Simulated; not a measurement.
**How the geometry moves the gap of CsPb2Cl5 (I4/mcm)**

Aim: gaps of CsPb2Cl5 (I4/mcm) at the database cell and after a full relaxation.

Main program and level: unnamed code; LDA, HSE06 and G0W0, plane waves, PAW.

## Step 1: Set-up

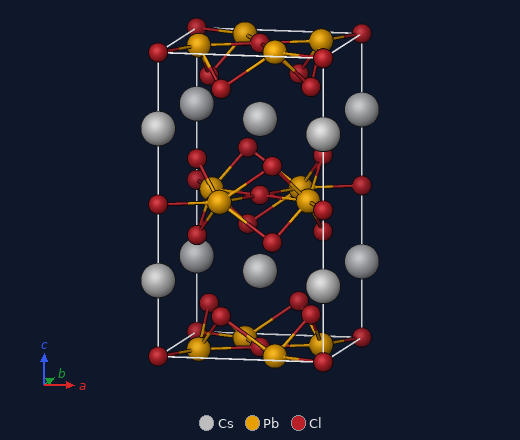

The cell as given, slightly off an axis (caesium light grey, lead orange, chlorine red). This picture shows the conventional cell, with its axes. Some periodic images of atoms are drawn too.

The cell and positions come from the Crystallography Open Database and are kept as given unless a step says otherwise. Spin-orbit coupling is left out unless a step names it. The default PAW set here is soft_2. Its files were made with PBE.

## Step 2: LDA bands at the given cell

Levels along a band path, at the cheap level, show where the edges lie and whether the meshes to come will hold them.

This step: DFT, LDA, plane waves, PAW.

input.yaml

```yaml
crystal:
  lattice:
    - [-4.0535, 4.0535, 7.349]
    - [4.0535, -4.0535, 7.349]
    - [4.0535, 4.0535, -7.349]
  atoms:
    - { symbol: Cs, position: [0.25, 0.25, 0.0] }
    - { symbol: Cs, position: [0.75, 0.75, 0.0] }
    - { symbol: Pb, position: [0.33162, 0.16838, 0.5] }
    - { symbol: Pb, position: [0.16838, 0.66838, 0.83676] }
    - { symbol: Pb, position: [0.66838, 0.83162, 0.5] }
    - { symbol: Pb, position: [0.83162, 0.33162, 0.16324] }
    - { symbol: Cl, position: [0.2805, 0.4707, 0.5] }
    - { symbol: Cl, position: [0.4707, 0.9707, 0.1902] }
    - { symbol: Cl, position: [0.9707, 0.7805, 0.5] }
    - { symbol: Cl, position: [0.7805, 0.2805, 0.8098] }
    - { symbol: Cl, position: [0.2195, 0.7195, 0.1902] }
    - { symbol: Cl, position: [0.0293, 0.2195, 0.5] }
    - { symbol: Cl, position: [0.5293, 0.0293, 0.8098] }
    - { symbol: Cl, position: [0.7195, 0.5293, 0.5] }
    - { symbol: Cl, position: [0.0, 0.0, 0.0] }
    - { symbol: Cl, position: [0.5, 0.5, 0.0] }
kpoints:
  mp_grid: { grid: [4, 4, 4] }
  band_path:
    path:
      - [[0.0, 0.0, 0.0], [0.0, 0.0, 0.5], [0.25, 0.25, 0.25], [0.0, 0.5, 0.0], [0.0, 0.0, 0.0], [0.5, 0.5, -0.5], [0.32605782, 0.67394218, -0.32605782]]
      - [[-0.32605782, 0.32605782, 0.32605782], [0.0, 0.0, 0.0]]
      - [[0.0, 0.0, 0.5], [-0.15211564, 0.15211564, 0.5]]
      - [[0.5, 0.5, -0.15211564], [0.5, 0.5, -0.5]]
    npoints: 10
hamiltonian:
  xc: lda
scf:
  occupations: { method: fermi_dirac, width: 0.02 }
  n_extra_bands: 9
output:
  eigenvalues: true
  write_density: true
  write_potential: true
  elf: true
  volumetric_format: npy
```

Command:

```
dft run input.yaml --threads 3 --pin off --max-ram 92160MiB --backend cuda --events-out ev --progress --plain --runs-dir out --devices 1 --max-vram 13GiB
```

Numbers of over 12 decimals in the logs are rounded to 6 here.

Log:

```text
scf.n_extra_bands = 9 over 72 filled bands (N_el = 144.0): the run solves 81 bands
GPUs: using 1 of 1 available (devices: 1).
Engine: dft, x86_64-unknown-linux-gnu
Pseudopotentials: kind: paw
Pseudopotential: Cs, paw, valence charge 9, recommended cutoff 420 eV (normal), Cs.paw
Pseudopotential: Pb, paw, valence charge 14, recommended cutoff 420 eV (normal), Pb.paw
Pseudopotential: Cl, paw, valence charge 7, recommended cutoff 420 eV (normal), Cl.paw
Functional definition: SPW92
  exchange = slater_x
  correlation = pw_c
device memory: the entry about to start is reckoned to put 6.9 GiB on a device that reports 43.3 GiB free (of which the cap on the GPU budget leaves the run 13.0 GiB)
GPU FFT provider: cuFFT
GPU libraries: cuBLAS 13.8.2, cuFFT 12.4.0, cuSOLVER 12.3.4
Crystal: 16 atoms, lattice volume = 483.002 Å³
Basis set: ecut = 420 eV, 9485 PW (Γ)
Bands: 81, of which v1, the nominal top of the filled ones, is band 72 counted from 1 (71 counted from 0)
Symmetry: 16 space group operations
Space group: I4/mcm (ITA 140), of the structure as read, at distance tolerance 7.8e-5 Å
k-points: 13 of 64
Non-local potential: Cs, projectors of the file, l = 0: 3, l = 1: 2, l = 2: 2, l = 3: 2
Non-local potential: Pb, projectors of the file, l = 0: 2, l = 1: 2, l = 2: 2, l = 3: 2
Non-local potential: Cl, projectors of the file, l = 0: 2, l = 1: 2, l = 2: 2
PAW form: soft (Blöchl's): semilocal exchange-correlation on the pseudo side does not see the compensation charge
PAW frozen core: Cs, regenerated for the run's functional, and the local potential with it (the file was generated under x = pbe(κ = 0.804, μ = 0.219515), c = pbe(β = 0.066725))
PAW frozen core: Pb, regenerated for the run's functional, and the local potential with it (the file was generated under x = pbe(κ = 0.804, μ = 0.219515), c = pbe(β = 0.066725))
PAW frozen core: Cl, regenerated for the run's functional, and the local potential with it (the file was generated under x = pbe(κ = 0.804, μ = 0.219515), c = pbe(β = 0.066725))
PAW one-centre angular grid: Cs, 194 points (default); XC on 64 Gauss nodes
PAW one-centre angular grid: Pb, 590 points (default); XC on 64 Gauss nodes
PAW one-centre angular grid: Cl, 110 points (default); XC on 64 Gauss nodes
Initial density: superposition of atomic densities (neutral atoms: chi_scale 0, normalization atom), corrected by the library's trained network
Initial wavefunctions: pseudopotential atomic-orbital guess
GPU buffer pool allocated for 262144 grid points (all kernels)
GPU transforms: local potential and band sums: pruned to the plane-wave sphere, on 64×64×64
Functional: x = slater, c = lda
SCF iter   1: F=—  HF=-67881.797988 eV  |F-HF|=—  |Δ(HF+E_count)|=         —  Δρ=6.31e-3  dr2=2.36e-1  ethr=1.77e-3  ⟨swp⟩=8.6  Hψ=5049  notcnv=0
preconditioner: auto → Resta (q_TF=auto, 2.230 Å⁻¹)  ε∞=3.6  [insulator: Δε(μ)=3.475 eV  Ē_g=12.499 eV  σ=0.020 eV  W_gap=1.00  n_scr=88 (ndim 8)  ℏωp=20.3 eV  f_vac=0.077  D(μ)=0.00/eV (n_scr^D=0)  ε∞_Penn≈3.6]
SCF iter   2: F=—  HF=-67881.732935 eV  |F-HF|=—  |Δ(HF+E_count)|=   6.51e-2  Δρ=2.86e-3  dr2=3.21e-2  ethr=1.64e-4  ⟨swp⟩=2.2  Hψ=2272  notcnv=0  defer=30
SCF iter   3: F=—  HF=-67881.723706 eV  |F-HF|=—  |Δ(HF+E_count)|=   9.23e-3  Δρ=7.73e-4  dr2=2.83e-3  ethr=2.23e-5  ⟨swp⟩=2.3  Hψ=1687  notcnv=0  defer=30
SCF iter   4: F=—  HF=-67881.723178 eV  |F-HF|=—  |Δ(HF+E_count)|=   5.27e-4  Δρ=1.29e-4  dr2=1.20e-4  ethr=1.97e-6  ⟨swp⟩=2.3  Hψ=1529  notcnv=0  defer=30
SCF iter   5: F=—  HF=-67881.723253 eV  |F-HF|=—  |Δ(HF+E_count)|=   7.44e-5  Δρ=3.47e-5  dr2=8.27e-6  ethr=8.33e-8  ⟨swp⟩=2.0  Hψ=1906  notcnv=0  defer=30
SCF iter   6: F=—  HF=-67881.723519 eV  |F-HF|=—  |Δ(HF+E_count)|=   2.66e-4  Δρ=1.25e-5  dr2=1.23e-6  ethr=5.74e-9  ⟨swp⟩=2.0  Hψ=1773  notcnv=0  defer=30
SCF iter   7: F=-67881.723519 eV  HF=-67881.723519 eV  |F-HF|=7.64e-9  |Δ(HF+E_count)|=   1.02e-7  Δρ=2.84e-6  dr2=4.47e-8  ethr=6.94e-11  ⟨swp⟩=7.9  Hψ=4123  notcnv=0
SCF 1 converged in 7 iterations: F = -67881.723519 eV  dr2 = 4.47e-8
[...]
device memory: the entry about to start is reckoned to put 5.8 GiB on a device that reports 41.2 GiB free (of which the cap on the GPU budget leaves the run 13.0 GiB)
NSCF: frozen V_eff on 94 k-points
SCF converged after 7 iterations
Free energy (F): -67881.723519 eV
Harris-Foulkes:  -67881.723519 eV  (|F-HF|=7.64e-9)
Internal energy: -67881.723519 eV  (E = F + TS)
E sigma→0 (E₀):  -67881.723519 eV
Fermi energy:    5.009538 eV
--- Per-component energies (eV) ---
  E_band       = -689.114534
  E_kinetic    = 3037.582631
  E_local      = -9219.550396  (includes V_loc(G=0)·N_el)
  E_nonlocal   = 1784.100359
  E_hartree    = 3530.990406
  E_xc         = -2281.385574
  E_vxc        = -2001.103117  (∫ρ·V_xc dr)
  E_paw        = -56455.144488  (= ΣΔE_a)
  E_vpaw       = -1352.132639  (= ΣTr[D̂ρ^β])
  E_aug_tail   = 0.001173  (compensation charges beyond the density's cutoff)
  E_ewald      = -8280.452805
  E_core_change = 2.135175  (= ΣΔE_core)
  E_smearing   = -0.000000  (= −TS)
  E_closure    = -0.000000  (closes the sum)
  Σ components = -67881.723519   (vs F -67881.723519, Δ=0.00e0)
--- Band table (eV; the first three rows and the last of 13) ---
  k-point 0: bands = [... 68 lower, 2.6607, 2.6728, 2.9403, 2.9403, 6.8191, 7.1620, 7.2695, 7.4374, ... 5 higher]
  k-point 1: bands = [... 68 lower, 2.6440, 2.8262, 2.9254, 3.1013, 6.9307, 7.2850, 7.3761, 7.7002, ... 5 higher]
  k-point 2: bands = [... 68 lower, 2.9297, 2.9498, 2.9747, 3.0652, 6.8774, 6.8953, 7.4850, 7.5310, ... 5 higher]
  k-point 12: bands = [... 68 lower, 2.7629, 2.8870, 2.9604, 2.9604, 6.7854, 6.8629, 7.0178, 7.4014, ... 5 higher]
```

Wall time 19 s (1 × NVIDIA H100 80GB HBM3 (shared by 6 runs) with 3 threads of AMD EPYC 7R13 (Zen 3), shared host); peak memory 1.2 GiB.

In the SCF lines HF is the Harris–Foulkes energy and dr2 the Hartree energy of the density residual, in eV; the loop may stop once dr2 is under the threshold and the program's other checks hold. Hψ counts applications of the Hamiltonian.

This step gave:

| Property | Result |
| --- | --- |
| filled bands | 72 |
| gap | 3.585 eV |
| valence top at | k = (-0.261, 0.261, 0.261) |
| conduction bottom at | M |
| least direct gap | 3.753 eV |

The gap is indirect, with the least direct gap 0.17 eV higher.

## Step 3: The relaxed cell

Cell and ions were relaxed with LDA; that run is not shown. It left this cell:

The structure is tetragonal, space group I4/mcm (No. 140). The conventional cell has a = 7.901 Å, b = 7.901 Å, c = 14.110 Å, α = 90.00°, β = 90.00°, γ = 90.00°. Nearest to Cs lie 10 Cl at 3.46 to 3.53 Å. Nearest to Pb lie 8 Cl at 2.76 to 3.07 Å. Nearest to Cl lie 3 Pb at 2.76 to 3.07 Å and 2 Cs at 3.46 Å. Cl has 4 Pb at 2.96 Å and 2 Cs at 3.53 Å nearest. Farther neighbours and most contacts between anions are not listed.

## Step 4: LDA at the relaxed cell

The cell differs from the one that the last finished run ended in (a 9.320 → 8.999 Å, b 9.320 → 8.999 Å, c 9.320 → 8.999 Å, α 128.4 → 127.9°, β 128.4 → 127.9°, γ 75.9 → 76.8°).

input.yaml, the sections that differ from step 2:

```yaml
crystal:
  lattice:
    - [-3.95050964, 3.95050964, 7.0549338194]
    - [3.95050964, -3.95050964, 7.0549338194]
    - [3.95050964, 3.95050964, -7.0549338194]
  atoms:
    - { symbol: Cs, position: [0.25, 0.25, 0.0] }
    - { symbol: Cs, position: [0.75, 0.75, 0.0] }
    - { symbol: Pb, position: [0.3378301747, 0.1621698253, 0.5] }
    - { symbol: Pb, position: [0.1621698253, 0.6621698253, 0.8243396506] }
    - { symbol: Pb, position: [0.6621698253, 0.8378301747, 0.5] }
    - { symbol: Pb, position: [0.8378301747, 0.3378301747, 0.1756603494] }
    - { symbol: Cl, position: [0.2802672829, 0.477243825, 0.5] }
    - { symbol: Cl, position: [0.477243825, 0.977243825, 0.1969765422] }
    - { symbol: Cl, position: [0.977243825, 0.7802672829, 0.5] }
    - { symbol: Cl, position: [0.7802672829, 0.2802672829, 0.8030234578] }
    - { symbol: Cl, position: [0.2197327171, 0.7197327171, 0.1969765422] }
    - { symbol: Cl, position: [0.022756175, 0.2197327171, 0.5] }
    - { symbol: Cl, position: [0.522756175, 0.022756175, 0.8030234578] }
    - { symbol: Cl, position: [0.7197327171, 0.522756175, 0.5] }
    - { symbol: Cl, position: [0.0, 0.0, 0.0] }
    - { symbol: Cl, position: [0.5, 0.5, 0.0] }
output:
  eigenvalues: true
# kpoints, hamiltonian, scf: as in step 2
```

Log:

```text
[...]
GPUs: using 1 of 1 available (devices: 1).
[...]
GPU FFT provider: cuFFT
GPU libraries: cuBLAS 13.8.2, cuFFT 12.4.0, cuSOLVER 12.3.4
Crystal: 16 atoms, lattice volume = 440.412 Å³
Basis set: ecut = 420 eV, 8531 PW (Γ)
Bands: 81, of which v1, the nominal top of the filled ones, is band 72 counted from 1 (71 counted from 0)
Symmetry: 16 space group operations
[...]
k-points: 13 of 64
[...]
--- Band table (eV; the first three rows and the last of 13) ---
  k-point 0: bands = [... 68 lower, 3.5491, 3.5564, 4.0049, 4.0049, 7.9638, 8.3031, 8.3990, 8.4032, ... 5 higher]
  k-point 1: bands = [... 68 lower, 3.6204, 3.8360, 3.9756, 4.1661, 8.1185, 8.3055, 8.4500, 8.6899, ... 5 higher]
  k-point 2: bands = [... 68 lower, 3.9698, 4.0055, 4.0312, 4.1431, 8.0754, 8.0866, 8.4665, 8.5649, ... 5 higher]
  k-point 12: bands = [... 68 lower, 3.6797, 4.0101, 4.0385, 4.0385, 7.9071, 7.9670, 8.1947, 8.4181, ... 5 higher]
[key lines of the parts left out:]
SCF converged after 7 iterations
Free energy (F): -67882.006481 eV
Fermi energy:    6.123026 eV
```

The job ended after 10 s (1 × NVIDIA H100 80GB HBM3 (shared by 6 runs) with 3 threads; peak memory 1.1 GiB; 25 s of CPU time).

This step gave:

* gap: 3.602 eV
* valence top at: k = (0.250, -0.250, -0.500)
* conduction bottom at: M
* least direct gap: 3.825 eV

The gap is indirect, with the least direct gap 0.22 eV higher.

## Step 5: HSE06 at the relaxed cell

The screened hybrid is the usual rung above semilocal functionals: a quarter of exact exchange, cut off beyond a few ångström.

This step: DFT, HSE06, plane waves, PAW.

input.yaml, the sections that differ from step 4:

```yaml
kpoints:
  mp_grid: { grid: [4, 4, 4] }
  band_path:
    path:
      - [0.0, 0.0, 0.0]
      - [0.0, 0.0, 0.5]
      - [0.25, 0.25, 0.25]
      - [0.0, 0.5, 0.0]
      - [0.5, 0.5, -0.5]
      - [0.32605782, 0.67394218, -0.32605782]
      - [-0.32605782, 0.32605782, 0.32605782]
      - [-0.15211564, 0.15211564, 0.5]
      - [-0.260846256, 0.260846256, 0.260846256]
      - [0.0, 0.0, 0.35]
      - [0.25, -0.25, -0.5]
    npoints: 1
hamiltonian:
  xc: hse06
scf:
  occupations: { method: fixed }
  n_extra_bands: 9
# crystal, output: as in step 4
```

Log:

```text
[...]
GPUs: using 1 of 1 available (devices: 1).
[...]
davidson cushion auto → on  (no smearing: the cushion is to keep the highest requested band from converging to the state above it; pin scf.eigensolver.cushion to override)
[...]
GPU FFT provider: cuFFT
GPU libraries: cuBLAS 13.8.2, cuFFT 12.4.0, cuSOLVER 12.3.4
Crystal: 16 atoms, lattice volume = 440.412 Å³
Basis set: ecut = 420 eV, 8531 PW (Γ)
[...]
E sigma→0 (E₀):  -69815.280986 eV
Fermi energy:    3.922607 eV
[...]
--- Band table (eV; the first three rows and the last of 13) ---
  k-point 0: bands = [... 68 lower, 2.8860, 3.1474, 3.6202, 3.6202, 8.7256, 9.0257, 9.1450, 9.1456, ... 5 higher]
  k-point 1: bands = [... 68 lower, 3.2105, 3.4403, 3.5549, 3.7728, 8.8758, 9.0522, 9.2784, 9.4320, ... 5 higher]
  k-point 2: bands = [... 68 lower, 3.5282, 3.5773, 3.6743, 3.7821, 8.8445, 8.8486, 9.2340, 9.3969, ... 5 higher]
  k-point 12: bands = [... 68 lower, 3.2182, 3.5781, 3.6527, 3.6527, 8.6679, 8.8183, 8.9561, 9.1589, ... 5 higher]
[key lines of the parts left out:]
Free energy (F): -69815.280986 eV
```

Run time: 3.9 min. Hardware: 1 × NVIDIA H100 80GB HBM3 (shared by 6 runs) with 3 threads; peak memory 2.7 GiB; 9.5 min of CPU time.

This step gave:

```yaml
gap: 4.745 eV
valence_top_at: v'
conduction_bottom_at: M
least_direct_gap: 4.984 eV
```

The gap stands +1.14 eV against LDA.

## Step 6: G0W0 at the relaxed cell

Now the one-shot GW correction: screening in the RPA, then the self-energy of the levels asked for.

This step: G0W0 on LDA, plane waves, PAW.

input.yaml, as its differences from that of step 5:

```diff
@@ -24,22 +24,11 @@
   mp_grid: { grid: [4, 4, 4] }
-  band_path:
-    path:
-      - [0.0, 0.0, 0.0]
-      - [0.0, 0.0, 0.5]
-      - [0.25, 0.25, 0.25]
-      - [0.0, 0.5, 0.0]
-      - [0.5, 0.5, -0.5]
-      - [0.32605782, 0.67394218, -0.32605782]
-      - [-0.32605782, 0.32605782, 0.32605782]
-      - [-0.15211564, 0.15211564, 0.5]
-      - [-0.260846256, 0.260846256, 0.260846256]
-      - [0.0, 0.0, 0.35]
-      - [0.25, -0.25, -0.5]
-    npoints: 1
 hamiltonian:
-  xc: hse06
+  xc: lda
 scf:
   occupations: { method: fixed }
-  n_extra_bands: 9
-output:
-  eigenvalues: true
+gw:
+  n_empty_bands: 464
+  ecut_chi: 60
+  qp_bands: [v4, c4]
+  qp_kpoints: band_edges
+  screening: { model: contour_deformation }
```

Log:

```text
GPUs: using 1 of 1 available (devices: 1).
[...]
GPU FFT provider: cuFFT
GPU libraries: cuBLAS 13.8.2, cuFFT 12.4.0, cuSOLVER 12.3.4
Crystal: 16 atoms, lattice volume = 440.412 Å³
Basis set: ecut = 420 eV, 8531 PW (Γ)
Bands: 88, of which v1, the nominal top of the filled ones, is band 72 counted from 1 (71 counted from 0)
Symmetry: 16 space group operations
[...]
k-points: 13 of 64
[...]
0    76      8.4032    -9.6750    -3.2136   -14.0195  0.8092     9.5482     9.5340  root
[...]
12    73      7.9071    -8.3068    -3.2850   -12.7744  0.8180     9.1047     9.0896  root
    12    74      7.9670    -8.0173    -3.3376   -12.4034  0.8195     9.0274     9.0155  root
    12    75      8.1947    -9.3266    -3.2563   -13.7556  0.8127     9.3823     9.3674  root
    12    76      8.4181    -9.8268    -3.1733   -14.1251  0.8089     9.5571     9.5432  root
[key lines of the parts left out:]
SCF converged after 7 iterations
Free energy (F): -67882.006481 eV
Fermi energy:    4.305193 eV
```

The job ended after 1.8 min (1 × NVIDIA H100 80GB HBM3 (shared by 6 runs) with 3 threads; peak memory 2.9 GiB).

Numbers from this step:

- bands summed: 536
- RPA ε∞ on this mesh (eigenvalues): 3.455, 4.617, 4.617
- plane waves in the screening matrix: 453
- G0W0 gap on the mesh: 5.098 eV
- k of the valence top: 0.25, -0.25, -0.5
- k of the conduction bottom: -0.5, -0.5, -0.5
- starting gap on the mesh: 3.602 eV
- least direct G0W0 gap on the computed points: 5.400 eV

The gap on the mesh goes from 3.60 eV to 5.10 eV, a correction of +1.50 eV, though a band edge has moved to another state.

## Step 7: G0W0 at the given cell

input.yaml

```yaml
crystal:
  lattice:
    - [-4.0535, 4.0535, 7.349]
    - [4.0535, -4.0535, 7.349]
    - [4.0535, 4.0535, -7.349]
  atoms:
    - { symbol: Cs, position: [0.25, 0.25, 0.0] }
    - { symbol: Cs, position: [0.75, 0.75, 0.0] }
    - { symbol: Pb, position: [0.33162, 0.16838, 0.5] }
    - { symbol: Pb, position: [0.16838, 0.66838, 0.83676] }
    - { symbol: Pb, position: [0.66838, 0.83162, 0.5] }
    - { symbol: Pb, position: [0.83162, 0.33162, 0.16324] }
    - { symbol: Cl, position: [0.2805, 0.4707, 0.5] }
    - { symbol: Cl, position: [0.4707, 0.9707, 0.1902] }
    - { symbol: Cl, position: [0.9707, 0.7805, 0.5] }
    - { symbol: Cl, position: [0.7805, 0.2805, 0.8098] }
    - { symbol: Cl, position: [0.2195, 0.7195, 0.1902] }
    - { symbol: Cl, position: [0.0293, 0.2195, 0.5] }
    - { symbol: Cl, position: [0.5293, 0.0293, 0.8098] }
    - { symbol: Cl, position: [0.7195, 0.5293, 0.5] }
    - { symbol: Cl, position: [0.0, 0.0, 0.0] }
    - { symbol: Cl, position: [0.5, 0.5, 0.0] }
kpoints:
  mp_grid: { grid: [4, 4, 4] }
hamiltonian:
  xc: lda
scf:
  occupations: { method: fixed }
gw:
  n_empty_bands: 509
  ecut_chi: 60
  qp_bands: [v4, c4]
  qp_kpoints: band_edges
  screening: { model: contour_deformation }
```

Log:

```text
GPUs: using 1 of 1 available (devices: 1).
[...]
GPU FFT provider: cuFFT
GPU libraries: cuBLAS 13.8.2, cuFFT 12.4.0, cuSOLVER 12.3.4
Crystal: 16 atoms, lattice volume = 483.002 Å³
Basis set: ecut = 420 eV, 9485 PW (Γ)
Bands: 88, of which v1, the nominal top of the filled ones, is band 72 counted from 1 (71 counted from 0)
Symmetry: 16 space group operations
[...]
k-points: 13 of 64
[...]
0    76      7.4374    -9.4114    -3.1867   -13.7465  0.8068     8.6017     8.5857  root
[...]
12    73      6.7854    -7.9785    -3.2931   -12.4595  0.8148     7.9902     7.9732  root
    12    74      6.8629    -7.6008    -3.2614   -11.9068  0.8184     7.9202     7.9074  root
    12    75      7.0178    -9.1784    -3.1956   -13.5423  0.8091     8.2023     8.1861  root
    12    76      7.4014    -9.4347    -3.1290   -13.6924  0.8075     8.5453     8.5301  root
[key lines of the parts left out:]
SCF converged after 7 iterations
Free energy (F): -67881.723519 eV
Fermi energy:    3.198554 eV
```

It took 2.4 min on 1 × NVIDIA H100 80GB HBM3 (shared by 6 runs) with 3 threads; peak memory 3.2 GiB.

Numbers from this step:

| Item | Value |
| --- | --- |
| bands summed | 581 |
| RPA ε∞ on this mesh (eigenvalues) | 3.182, 4.235, 4.235 |
| plane waves in the screening matrix | 509 |
| G0W0 gap on the mesh | 5.191 eV |
| k of the valence top | 0.25, -0.25, -0.5 |
| k of the conduction bottom | -0.5, -0.5, -0.5 |
| starting gap on the mesh | 3.587 eV |
| least direct G0W0 gap on the computed points | 5.414 eV |

The gap on the mesh goes from 3.59 eV to 5.19 eV, a correction of +1.60 eV, though a band edge has moved to another state.

## Step 8: Together

G0W0 rows are gaps on the mesh, lowered by the amount that the mesh misses the start's edges, a rough step that assumes the same correction there.

```csv
level,given cell (eV),relaxed cell (eV),change (eV)
LDA,3.59,3.60,+0.02
HSE06,-,4.75,-
G0W0@LDA,5.19,5.10,−0.09
```

## Step 9: What came out

| Property | Result |
| --- | --- |
| volume change | −8.8 % |
| LDA, given cell | 3.59 eV |
| LDA, relaxed cell | 3.60 eV |
| HSE06, relaxed cell | 4.75 eV |
| G0W0@LDA, relaxed cell | 5.10 eV |
| G0W0@LDA, given cell | 5.19 eV |
| known limits | not at the basis limit; no spin-orbit coupling |

What this shows: Relaxation changes the volume by −8.8 % and the gap by +0.02 eV (LDA) and −0.09 eV (G0W0@LDA). Bands and cutoff are finite, so the gap is not at the basis limit. The miss can reach some tenths of an eV and take either sign; the mesh is an error of its own. Where an edge is built on 6p states of lead, bismuth or thallium, scalar-relativistic gaps usually stand too wide, by a few tenths to over one eV. The many-body steps are scalar-relativistic: spin-orbit coupling is not in them.

[Paths, hosts, dates, memory and timing lines, banners, echoed tables and standing remarks are left out of the program output.]

[Logs are printed without paths, hosts, clocks, repeated set-up lines and the standing remarks that a program may print on its own settings, such as how far it seeks lower states.]

[Runs of the session that timed out or met a known fault of the program may be left out.]

[Cells called generated may have been cut or substituted from an entry of the Crystallography Open Database or the Materials Project.]

[Hosts, paths, dates, database ids (printed as entryN), source tags and the programs' standing remarks are cut or masked in the printed files.]
